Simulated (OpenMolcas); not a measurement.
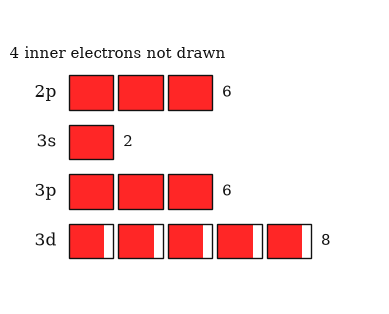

The outer shells of the leading configuration of the lowest level: a box for each of the 2l + 1 orbitals, shaded by the share of the shell that is filled, with the electron count at the right.

# Multiconfigurational calculation, with input and output: Ni²⁺

System: Ni²⁺, among 5 point charges of −1 e at 1.72 Å, square pyramid (C4v), axial distortion 1.27, whose field is part of the energies.
Method: state-averaged SS-CASPT2, IPEA shift 0.25, imaginary shift 0.1 hartree, closed shells 3s 3p correlated, active space 8 electrons in the shell 3d, basis ANO-RCC-VTZP, DKH2 scalar Hamiltonian, spin-orbit coupling by RASSI with atomic mean-field integrals (OpenMolcas).

**Key numbers**

| quantity | value |
| --- | --- |
| outcome | converged |
| energy of the lowest spin-free term | −1521.82469 hartree |
| energy of the lowest spin-orbit level | −1521.82875 hartree |
| CASPT2 correlation energy | −0.6385 hartree |
| largest spread among components of a term | 0.1 cm⁻¹ |
| lowest reference weight | 0.923 |
| hardware | 1 CPU thread, shared host |
| wall time | 6.5 s |

**Remarks**

To bear in mind: point charges lack covalency, field too small at true ligand charges.

**Input file**
```
&GATEWAY
Coord
1

Ni 0.0 0.0 0.0
Basis=ANO-RCC-VTZP
Group=NoSym
NoMove
AngMom=0.0 0.0 0.0
AMFI
XField
5 Angstrom 0
1.720000 0.000000 0.000000 -1.000000
0.000000 1.720000 0.000000 -1.000000
-1.720000 0.000000 0.000000 -1.000000
0.000000 -1.720000 0.000000 -1.000000
0.000000 0.000000 2.184400 -1.000000
&SEWARD
&RASSCF
FileOrb=start.orb
Symmetry=1
Spin=3
nActEl=8 0 0
Inactive=9
Ras2=5
CIRoot=10 10 1
SDav=10
CIMx=300
Iter=120 100
PrWF=0.3
OrbListing=Nothing
MaxOrb=0
>>> COPY $Project.JobIph JOB001
&RASSCF
FileOrb=start.orb
Symmetry=1
Spin=1
nActEl=8 0 0
Inactive=9
Ras2=5
CIRoot=15 15 1
SDav=15
CIMx=300
Iter=120 100
PrWF=0.3
OrbListing=Nothing
MaxOrb=0
>>> COPY $Project.JobIph JOB002
&RASSI
NrOfJobIphs=2 10 15
1 2 3 4 5 6 7 8 9 10
1 2 3 4 5 6 7 8 9 10 11 12 13 14 15
IphNames
JOB001
JOB002
EJob
SpinOrbit
DIPRint=1.0
SOCoupling=1000.0
Subsets=2
Property=9
'ANGMOM' 1 'ANGMOM' 2 'ANGMOM' 3 'MLTPL  1' 1 'MLTPL  1' 2 'MLTPL  1' 3
'AMFI' 1 'AMFI' 2 'AMFI' 3
SOProperty=3
'ANGMOM' 1 'ANGMOM' 2 'ANGMOM' 3
>>> COPY JOB001 $Project.JobIph
&CASPT2
Multistate=10 1 2 3 4 5 6 7 8 9 10
NoMult
Frozen=5
IPEA=0.25
Imaginary=0.1
MaxIter=60
WThr=0.0 0.3 0.05
PrWF=0.5
NoMix
>>> COPY JOB002 $Project.JobIph
&CASPT2
Multistate=15 1 2 3 4 5 6 7 8 9 10 11 12 13 14 15
NoMult
Frozen=5
IPEA=0.25
Imaginary=0.1
MaxIter=60
WThr=0.0 0.3 0.05
PrWF=0.5
NoMix
```

The file start.orb holds starting orbitals from an earlier step. A driver script formed the levels outside the program, from RASSI's spin-orbit matrix and the CASPT2 energies (for multi-state variants, the effective Hamiltonian), averaged over the components of each term or state. The log and the time are those of the CASPT2 step.

**The program's output (extracts)**
```
--- CASPT2 ---
Orbital specifications:
      -----------------------

      Symmetry species                           1
                                                 a
      Frozen orbitals                            5
      Inactive orbitals                          4
      Active orbitals                            5
      Secondary orbitals                        45
      Deleted orbitals                           0
      Number of basis functions                 59
Type of calculation                        SS-CASPT2
      Fock operator                              state-specific
      IPEA shift                                 0.25
      Real shift                                 0.00
      Imaginary shift                            0.10
      The input orbitals will be transformed to quasi-canonical
Reference energy:       -1521.1861885086
      E2 (Non-variational):      -0.6341067386
      Shift correction:          -0.0001739762
      E2 (Variational):          -0.6342807148
      Total energy:           -1521.8204692234
      Residual norm:              0.0000001119
      Reference weight:           0.93236
      Contributions to the CASPT2 correlation energy
      Active & Virtual Only:         -0.2729010212
      One Inactive Excited:          -0.2736866786
      Two Inactive Excited:          -0.0875190388
Reference energy:       -1521.1861588517
      E2 (Non-variational):      -0.6383882305
      Shift correction:          -0.0001422513
      E2 (Variational):          -0.6385304818
      Total energy:           -1521.8246893335
      Residual norm:              0.0000008457
      Reference weight:           0.93115
      Contributions to the CASPT2 correlation energy
      Active & Virtual Only:         -0.2760455956
      One Inactive Excited:          -0.2746736199
      Two Inactive Excited:          -0.0876690149
::    CASPT2 Root  1     Total energy:  -1521.82046922
::    CASPT2 Root  2     Total energy:  -1521.82468933
::    CASPT2 Root  3     Total energy:  -1521.82468933
::    CASPT2 Root  4     Total energy:  -1521.81518693
::    CASPT2 Root  5     Total energy:  -1521.80269250
::    CASPT2 Root  6     Total energy:  -1521.80615532
::    CASPT2 Root  7     Total energy:  -1521.80615533
::    CASPT2 Root  8     Total energy:  -1521.75584641
::    CASPT2 Root  9     Total energy:  -1521.72272991
::    CASPT2 Root 10     Total energy:  -1521.72272940
--- CASPT2 ---
Orbital specifications:
      -----------------------

      Symmetry species                           1
                                                 a
      Frozen orbitals                            5
      Inactive orbitals                          4
      Active orbitals                            5
      Secondary orbitals                        45
      Deleted orbitals                           0
      Number of basis functions                 59
Type of calculation                        SS-CASPT2
      Fock operator                              state-specific
      IPEA shift                                 0.25
      Real shift                                 0.00
      Imaginary shift                            0.10
      The input orbitals will be transformed to quasi-canonical
Reference energy:       -1521.1190290627
      E2 (Non-variational):      -0.6538981058
      Shift correction:          -0.0001536405
      E2 (Variational):          -0.6540517463
      Total energy:           -1521.7730808090
      Residual norm:              0.0000003056
      Reference weight:           0.92834
      Contributions to the CASPT2 correlation energy
      Active & Virtual Only:         -0.2857169913
      One Inactive Excited:          -0.2743899623
      Two Inactive Excited:          -0.0937911522
Reference energy:       -1521.1066968597
      E2 (Non-variational):      -0.6555957680
      Shift correction:          -0.0001508099
      E2 (Variational):          -0.6557465779
      Total energy:           -1521.7624434377
      Residual norm:              0.0000004060
      Reference weight:           0.92811
      Contributions to the CASPT2 correlation energy
      Active & Virtual Only:         -0.2851506403
      One Inactive Excited:          -0.2755121058
      Two Inactive Excited:          -0.0949330220
::    CASPT2 Root  1     Total energy:  -1521.77308081
::    CASPT2 Root  2     Total energy:  -1521.76244344
::    CASPT2 Root  3     Total energy:  -1521.76244344
::    CASPT2 Root  4     Total energy:  -1521.75377738
::    CASPT2 Root  5     Total energy:  -1521.74599995
::    CASPT2 Root  6     Total energy:  -1521.74191530
::    CASPT2 Root  7     Total energy:  -1521.73670297
::    CASPT2 Root  8     Total energy:  -1521.72009032
::    CASPT2 Root  9     Total energy:  -1521.72009033
::    CASPT2 Root 10     Total energy:  -1521.69854097
::    CASPT2 Root 11     Total energy:  -1521.69674577
::    CASPT2 Root 12     Total energy:  -1521.68562185
::    CASPT2 Root 13     Total energy:  -1521.68562183
::    CASPT2 Root 14     Total energy:  -1521.68268471
::    CASPT2 Root 15     Total energy:  -1521.57342652
```

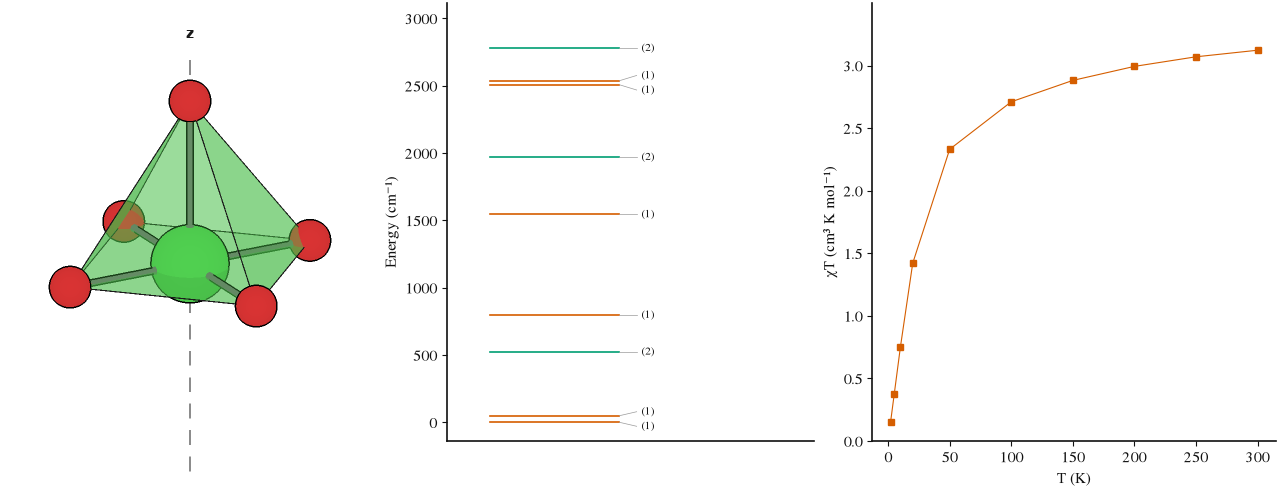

Ni²⁺ (3d⁸) among 5 point charges of −1 e at 1.72 Å, arranged as: square pyramid (C4v), axial distortion 1.27, with its levels and susceptibility. Labels give the representation in O, Td, D4 or D3 as the site allows (double group for half-integer spin) where it could be assigned and, in brackets, the degeneracy; spin-free states, where drawn, share the zero of the spin-orbit levels. Powder susceptibility by Van Vleck's formula. The ground level is non-degenerate, 100 % from states of spin multiplicity 3. The next level lies at 49 cm⁻¹. χT is 0.151 cm³ K mol⁻¹ at 2 K and 3.12 at 300 K, an effective moment of 5.00 μB.
